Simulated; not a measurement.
**Bi2Te2PbS2 (R-3m): band gap by G0W0 on HSE06**

How far does one-shot GW move the HSE06 gap of Bi2Te2PbS2 (R-3m)?

Program: the unnamed code. Level of theory: HSE06, then G0W0 on it, plane waves, PAW. Results are calculated unless marked as measured.

### Step 1. Starting point

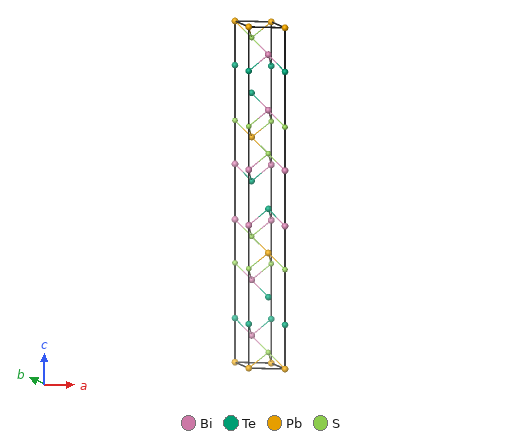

The starting structure, seen slightly off an axis (bismuth pink, tellurium teal, lead orange, sulfur green). This picture shows the conventional cell, with its axes. Bonds to atoms that aren't drawn are left out. Some periodic images of atoms are drawn too.

The cell and positions come from the Crystallography Open Database and are kept as given unless a step says otherwise. Spin-orbit coupling is left out unless a step names it. The default PAW set here is soft_2. Its files were made with PBE.

### Step 2. HSE06 levels on the mesh and at listed points

HSE06 mixes in a quarter of exact exchange at short range.

This step: DFT, HSE06, plane waves, PAW.

Contents of input.yaml:

```yaml
crystal:
  lattice:
    - [2.13505, 1.2326716922, 13.4709566667]
    - [-2.13505, 1.2326716922, 13.4709566667]
    - [0.0, -2.4653433845, 13.4709566667]
  atoms:
    - { symbol: Bi, position: [0.58139, 0.58139, 0.58139] }
    - { symbol: Bi, position: [0.41861, 0.41861, 0.41861] }
    - { symbol: Te, position: [0.87066, 0.87066, 0.87066] }
    - { symbol: Te, position: [0.12934, 0.12934, 0.12934] }
    - { symbol: Pb, position: [0.0, 0.0, 0.0] }
    - { symbol: S, position: [0.29134, 0.29134, 0.29134] }
    - { symbol: S, position: [0.70866, 0.70866, 0.70866] }
kpoints:
  mp_grid: { grid: [4, 4, 4] }
  band_path:
    path:
      - [0.0, 0.0, 0.0]
      - [0.5, 0.5, 0.5]
      - [0.82775112, 0.17224888, 0.5]
      - [0.5, -0.17224888, 0.17224888]
      - [0.5, 0.0, 0.0]
      - [0.33612444, -0.33612444, 0.0]
      - [0.66387556, 0.0, 0.33612444]
      - [0.5, 0.0, 0.5]
    npoints: 1
hamiltonian:
  xc: hse06
scf:
  occupations: { method: fixed }
  n_extra_bands: 6
output:
  eigenvalues: true
```

Launch:

```bash
$ dft run input.yaml --threads 3 --pin off --max-ram 64512MiB --backend cuda --events-out ev --progress --plain --runs-dir out --devices 1 --max-vram 24GiB  # rebuilt from the run's record
```

Numbers of over 12 decimals in the logs are rounded to 6 here.

Log:

```text
basis.fft_grid_basis auto: the FFT boxes are laid along the combinations [[1, 0, -1], [0, 1, -1], [0, 0, 1]] of the cell's own vectors, 4.270, 4.270 and 13.695 Å long. The dense box has 30×30×96 points. Along the cell's own vectors, as sized, it would have 96×96×96, 10.24 times as many. Of the 12 symmetry operations that the crystal satisfies within crystal.symmetry.tolerance (time reversal apart; of a slab, those th [...]
scf.n_extra_bands = 6 over 44 filled bands (N_el = 88.0): the run solves 50 bands
GPUs: using 1 of 1 available (devices: 1).
Engine: dft, x86_64-unknown-linux-gnu
Pseudopotentials: kind: paw
Pseudopotential: Bi, paw, valence charge 15, recommended cutoff 420 eV (normal), Bi.paw
Pseudopotential: Te, paw, valence charge 16, recommended cutoff 420 eV (normal), Te.paw
Pseudopotential: Pb, paw, valence charge 14, recommended cutoff 420 eV (normal), Pb.paw
Pseudopotential: S, paw, valence charge 6, recommended cutoff 420 eV (normal), S.paw
Functional definition: HSE06
  parameter a = 0.25
  parameter omega = 0.11/bohr
  exchange = pbe_x - a*pbe_x_sr(omega) + a*exact_x_sr(omega)
  correlation = pbe_c
davidson cushion auto → on  (no smearing: the cushion is to keep the highest requested band from converging to the state above it; pin scf.eigensolver.cushion to override)
device memory: the entry about to start is reckoned to put 3.4 GiB on a device that reports 61.3 GiB free (of which the cap on the GPU budget leaves the run 24.0 GiB)
GPU FFT provider: cuFFT
GPU libraries: cuBLAS 13.8.2, cuFFT 12.4.0, cuSOLVER 12.3.4
Crystal: 7 atoms, lattice volume = 212.718 Å³
Basis set: ecut = 420 eV, 4143 PW (Γ), FFT grids on a1−a3, a2−a3, a3
Bands: 50, of which v1, the nominal top of the filled ones, is band 44 counted from 1 (43 counted from 0)
Symmetry: 12 space group operations
Space group: R-3m (ITA 166), of the structure as read, at distance tolerance 6.0e-5 Å
k-points: 13 of 64
Non-local potential: Bi, projectors of the file, l = 0: 2, l = 1: 2, l = 2: 2, l = 3: 2
Non-local potential: Te, projectors of the file, l = 0: 2, l = 1: 2, l = 2: 2, l = 3: 2
Non-local potential: Pb, projectors of the file, l = 0: 2, l = 1: 2, l = 2: 2, l = 3: 2
Non-local potential: S, projectors of the file, l = 0: 2, l = 1: 2, l = 2: 2
PAW form: soft (Blöchl's): semilocal exchange-correlation on the pseudo side does not see the compensation charge
PAW frozen core: Bi, regenerated for the run's functional, and the local potential with it (the file was generated under x = pbe(κ = 0.804, μ = 0.219515), c = pbe(β = 0.066725))
PAW frozen core: Te, regenerated for the run's functional, and the local potential with it (the file was generated under x = pbe(κ = 0.804, μ = 0.219515), c = pbe(β = 0.066725))
PAW frozen core: Pb, regenerated for the run's functional, and the local potential with it (the file was generated under x = pbe(κ = 0.804, μ = 0.219515), c = pbe(β = 0.066725))
PAW frozen core: S, regenerated for the run's functional, and the local potential with it (the file was generated under x = pbe(κ = 0.804, μ = 0.219515), c = pbe(β = 0.066725))
PAW one-centre angular grid: Bi, 590 points (default); XC on 64 Gauss nodes
PAW one-centre angular grid: Te, 590 points (default); XC on 64 Gauss nodes
PAW one-centre angular grid: Pb, 590 points (default); XC on 64 Gauss nodes
PAW one-centre angular grid: S, 110 points (default); XC on 64 Gauss nodes
Initial density: superposition of atomic densities (neutral atoms: chi_scale 0, normalization atom), corrected by the library's trained network
Initial wavefunctions: pseudopotential atomic-orbital guess
GPU buffer pool allocated for 86400 grid points (all kernels)
GPU transforms: local potential and band sums: pruned to the plane-wave sphere, on 30×30×96
Functional: x = pbe(κ = 0.804, μ = 0.219515), c = pbe(β = 0.066725), warm-up for x = pbe(κ = 0.804, μ = 0.219515) + 0.25 (exact − pbe) at short range (hse, ω = 0.207870 Å⁻¹), c = pbe(β = 0.066725); HSE06 as pw.x's `hse` composes it (authors' and Libxc's form: `xc: wpbeh`)
SCF iter   1: F=—  HF=-52466.092571 eV  |F-HF|=—  |Δ(HF+E_count)|=         —  Δρ=1.02e-3  dr2=3.17e-3  ethr=1.77e-3  ⟨swp⟩=7.2  Hψ=2725  notcnv=0
preconditioner: auto → none  [insulator: Δε(μ)=0.335 eV  Ē_g=10.102 eV  n_scr=52 (ndim 8)  ℏωp=17.6 eV  f_vac=0.012]
SCF iter   2: F=—  HF=-52466.099795 eV  |F-HF|=—  |Δ(HF+E_count)|=   7.22e-3  Δρ=1.03e-3  dr2=2.90e-2  ethr=3.60e-6  ⟨swp⟩=7.2  Hψ=2745  notcnv=0  defer=4
SCF iter   3: F=—  HF=-52466.098538 eV  |F-HF|=—  |Δ(HF+E_count)|=   1.26e-3  Δρ=6.98e-4  dr2=1.37e-2  ethr=3.60e-6  ⟨swp⟩=5.1  Hψ=1743  notcnv=0
SCF iter   4: F=—  HF=-52466.097725 eV  |F-HF|=—  |Δ(HF+E_count)|=   8.13e-4  Δρ=3.78e-4  dr2=2.40e-3  ethr=3.60e-6  ⟨swp⟩=2.9  Hψ=1469  notcnv=0
iter 5 solved again at ethr=1.15e-7 eV; its pass at ethr=2.73e-6 eV (dr2=1.02e-4 eV) is discarded
SCF iter   5: F=—  HF=-52466.097687 eV  |F-HF|=—  |Δ(HF+E_count)|=   3.82e-5  Δρ=1.17e-4  dr2=9.60e-5  ethr=1.15e-7  ⟨swp⟩=4.8  Hψ=3070  notcnv=0  defer=21
SCF iter   6: F=-52466.097710 eV  HF=-52466.097707 eV  |F-HF|=2.27e-6  |Δ(HF+E_count)|=   2.01e-5  Δρ=3.19e-5  dr2=1.67e-6  ethr=1.09e-7  ⟨swp⟩=3.0  Hψ=1477  notcnv=0
SCF 1 stopped early in 6 iterations: F = -52466.097710 eV  dr2 = 1.67e-6
  greatest PAW one-centre occupation: 0.998 electrons in one spin orbital (limit 2), on the Te atom at site 3 (counted from 0), in its partial waves of l = 2
device memory: the entry about to start is reckoned to put 4.3 GiB (of the 4.4 GiB reckoned in all, the device holds 0.1 GiB already) on a device that reports 64.8 GiB free (of which the cap on the GPU budget leaves the run 23.9 GiB)
GPU FFT provider: cuFFT
GPU libraries: cuBLAS 13.8.2, cuFFT 12.4.0, cuSOLVER 12.3.4
Initial density: handed on by an earlier stage of this run
Initial wavefunctions: those handed on with the density
GPU buffer pool allocated for 86400 grid points (all kernels)
GPU transforms: local potential and band sums: pruned to the plane-wave sphere, on 30×30×96
Functional: x = pbe(κ = 0.804, μ = 0.219515) + 0.25 (exact − pbe) at short range (hse, ω = 0.207870 Å⁻¹), c = pbe(β = 0.066725); HSE06 as pw.x's `hse` composes it (authors' and Libxc's form: `xc: wpbeh`)
Exchange kernel: α = 0.2500, screened, ω = 0.2079 Å⁻¹, Wigner–Seitz truncation, v(0) = 1040.2725 eV·Å³, q-mesh 4×4×4, nearest image of the exchange supercell L = 17.08 Å, pair-density grid 25×25×96, without the augmentation charges, whose exchange is taken in its separable form by FFT convolution over the k-point mesh (the finest that the files' search goes to), smooth part of the exact exchange by density-matrix convolution in up to 8.93 GiB of GPU memory as planned if the GPU has room (build and FFT work areas not counted)
Frozen-core exchange: fock
SCF iter   1: F=—  HF=-52486.932889 eV  |F-HF|=—  |Δ(HF+E_count)|=         —  Δρ=4.75e-3  dr2=5.58e-2  ethr=1.90e-8  ⟨swp⟩=11.0  Hψ=4690  notcnv=0
preconditioner: auto → none  [insulator: Δε(μ)=0.712 eV  Ē_g=8.853 eV  n_scr=52 (ndim 8)  ℏωp=15.7 eV  f_vac=0.012]
SCF iter   2: F=—  HF=-52486.935123 eV  |F-HF|=—  |Δ(HF+E_count)|=   2.23e-3  Δρ=2.69e-3  dr2=1.61e-1  ethr=1.90e-8  ⟨swp⟩=8.1  Hψ=3712  notcnv=0  recentre
SCF iter   3: F=—  HF=-52486.929937 eV  |F-HF|=—  |Δ(HF+E_count)|=   5.19e-3  Δρ=2.95e-3  dr2=1.04e-1  ethr=1.90e-8  ⟨swp⟩=8.3  Hψ=3765  notcnv=0
SCF iter   4: F=—  HF=-52486.918324 eV  |F-HF|=—  |Δ(HF+E_count)|=   1.16e-2  Δρ=8.34e-4  dr2=3.69e-3  ethr=1.90e-8  ⟨swp⟩=7.9  Hψ=3415  notcnv=0
SCF iter   5: F=—  HF=-52486.937962 eV  |F-HF|=—  |Δ(HF+E_count)|=   1.96e-2  Δρ=7.64e-4  dr2=1.31e-3  ethr=1.90e-8  ⟨swp⟩=7.2  Hψ=3220  notcnv=0  defer=6
SCF iter   6: F=—  HF=-52486.937631 eV  |F-HF|=—  |Δ(HF+E_count)|=   3.31e-4  Δρ=2.00e-4  dr2=1.43e-4  ethr=1.90e-8  ⟨swp⟩=5.0  Hψ=2487  notcnv=0
SCF iter   7: F=—  HF=-52486.938153 eV  |F-HF|=—  |Δ(HF+E_count)|=   5.22e-4  Δρ=1.64e-4  dr2=1.07e-4  ethr=1.90e-8  ⟨swp⟩=4.5  Hψ=2604  notcnv=0
SCF iter   8: F=-52486.938130 eV  HF=-52486.938130 eV  |F-HF|=4.68e-7  |Δ(HF+E_count)|=   2.27e-5  Δρ=3.69e-5  dr2=6.85e-6  ethr=1.90e-8  ⟨swp⟩=4.0  Hψ=1853  notcnv=0
SCF 2 stopped early in 8 iterations: F = -52486.938130 eV  dr2 = 6.85e-6
hybrid outer 1: dexx = +2.293e-2 eV, tail = 1.57e-4 eV
GPU FFT provider: cuFFT
GPU libraries: cuBLAS 13.8.2, cuFFT 12.4.0, cuSOLVER 12.3.4
GPU buffer pool allocated for 86400 grid points (all kernels)
GPU transforms: local potential and band sums: pruned to the plane-wave sphere, on 30×30×96
Exchange kernel: α = 0.2500, screened, ω = 0.2079 Å⁻¹, Wigner–Seitz truncation, v(0) = 1040.2725 eV·Å³, q-mesh 4×4×4, nearest image of the exchange supercell L = 17.08 Å, pair-density grid 25×25×96, without the augmentation charges, whose exchange is taken in its separable form by FFT convolution over the k-point mesh (the finest that the files' search goes to), smooth part of the exact exchange by density-matrix convolution in up to 8.93 GiB of GPU memory as planned if the GPU has room (build and FFT work areas not counted)
Frozen-core exchange: fock
SCF iter   1: F=—  HF=-52486.937520 eV  |F-HF|=—  |Δ(HF+E_count)|=         —  Δρ=2.85e-5  dr2=5.14e-6  ethr=8.91e-7  ⟨swp⟩=2.1  Hψ=1431  notcnv=0
preconditioner: auto → none  [insulator: Δε(μ)=0.732 eV  Ē_g=8.849 eV  n_scr=52 (ndim 8)  ℏωp=15.7 eV  f_vac=0.013]
iter 2 solved again at ethr=2.50e-10 eV; its pass at ethr=5.67e-9 eV (dr2=2.20e-7 eV) is discarded
SCF iter   2: F=—  HF=-52486.937522 eV  |F-HF|=—  |Δ(HF+E_count)|=   2.25e-6  Δρ=1.24e-5  dr2=3.80e-7  ethr=2.50e-10  ⟨swp⟩=3.1  Hψ=3776  notcnv=0
SCF iter   3: F=—  HF=-52486.937523 eV  |F-HF|=—  |Δ(HF+E_count)|=   9.98e-7  Δρ=6.68e-6  dr2=1.03e-7  ethr=2.50e-10  ⟨swp⟩=4.9  Hψ=2137  notcnv=0  defer=2
SCF iter   4: F=-52486.937523 eV  HF=-52486.937523 eV  |F-HF|=9.24e-10  |Δ(HF+E_count)|=   9.26e-9  Δρ=2.48e-6  dr2=7.74e-9  ethr=1.04e-10  ⟨swp⟩=3.0  Hψ=1544  notcnv=0
SCF 3 converged in 4 iterations: F = -52486.937523 eV  dr2 = 7.74e-9
hybrid outer 2: dexx = +1.072e-6 eV, tail = 4.17e-8 eV, Δε = 2.02e-3 eV (about 6.45e-5 eV left of the loop's levels)
device memory: the entry about to start is reckoned to put 1.3 GiB on a device that reports 59.2 GiB free (of which the cap on the GPU budget leaves the run 24.0 GiB)
NSCF: frozen V_eff on 8 k-points
hybrid SCF converged: 2 outer / 12 inner (+6 warm-up), last move |dexx| = 1.07e-6 eV, tail = 4.17e-8 eV
Stability not checked: this state was not tested for a lower state beside it, because the functional holds exact exchange (a hybrid, or Hartree-Fock), whose exchange loop this test does not read (fock_operator; see scf.lower_state_search)
Free energy (F): -52486.937523 eV
Frozen-core exchange: fock
Harris-Foulkes:  -52486.937523 eV  (|F-HF|=9.24e-10)
Internal energy: -52486.937523 eV  (E = F + TS)
E sigma→0 (E₀):  -52486.937523 eV
Fermi energy:    8.092084 eV
--- Per-component energies (eV) ---
  E_band       = -983.009754
  E_kinetic    = 1456.354014
  E_local      = -7283.140237  (includes V_loc(G=0)·N_el)
  E_nonlocal   = 910.143969
  E_hartree    = 3285.856350
  E_xc         = -775.424814
  E_vxc        = -644.342223  (∫ρ·V_xc dr)
  E_exx        = -213.494296  (= α·E_x^exact, valence–valence)
  E_paw        = -42255.393514  (= ΣΔE_a)
  E_vpaw       = -1566.748153  (= ΣTr[D̂ρ^β])
  E_aug_tail   = -0.001194  (compensation charges beyond the density's cutoff)
  E_ewald      = -7611.923501
  E_core_change = 0.085700  (= ΣΔE_core)
  E_smearing   = -0.000000  (= −TS)
  E_closure    = 0.000000  (closes the sum)
  Σ components = -52486.937523   (vs F -52486.937523, Δ=0.00e0)
--- Band table (eV; the first three rows and the last of 13) ---
  k-point 0: bands = [... 40 lower, 7.0562, 7.0562, 7.1702, 7.6967, 9.2525, 9.8118, 10.1096, 10.1096, ... 2 higher]
  k-point 1: bands = [... 40 lower, 6.4976, 6.7241, 7.1221, 7.4715, 9.8203, 10.1768, 10.5549, 11.1567, ... 2 higher]
  k-point 2: bands = [... 40 lower, 6.2834, 6.3410, 6.5543, 7.1933, 9.8516, 10.3819, 10.6147, 10.9216, ... 2 higher]
  k-point 12: bands = [... 40 lower, 6.8636, 7.1076, 7.1076, 8.0921, 8.8240, 9.8786, 9.8786, 10.0726, ... 2 higher]
```

It took 76 s on 1 × NVIDIA H100 80GB HBM3 (shared by 3 runs) with 3 threads of AMD EPYC 7R13 (Zen 3), shared host; peak memory 2.1 GiB; 2.2 min of CPU time.

This step gave:

```
gap                     : 0.7319 eV
valence top at          : T
conduction bottom at    : T
least direct gap        : 0.7319 eV
exact-exchange fraction : 0.25
```

Over mesh and listed points the gap is 0.732 eV, direct, at k = (0.500, 0.500, 0.500).

(Part 1 of 2 ends here.)

[Paths, hosts, dates, memory and timing lines, banners, echoed tables and standing remarks are left out of the program output.]

[Logs are printed without paths, hosts, clocks, repeated set-up lines and the standing remarks that a program may print on its own settings, such as how far it seeks lower states.]

[Runs of the session that timed out or met a known fault of the program may be left out.]

[Cells called generated may have been cut or substituted from an entry of the Crystallography Open Database or the Materials Project.]

[Hosts, paths, dates, database ids (printed as entryN), source tags and the programs' standing remarks are cut or masked in the printed files.]

[Where an RPA ε∞ is given, it is that of the G0W0 mesh and is not shown converged in it. Names of k-points follow the symmetry that the program found, which can be lower than the space group named. Band edges on a path are those of the sampled points; other points can move an edge, and change direct to indirect where valleys lie close.]

[Hybrid gaps are those of their k-mesh and are not shown converged in it.]
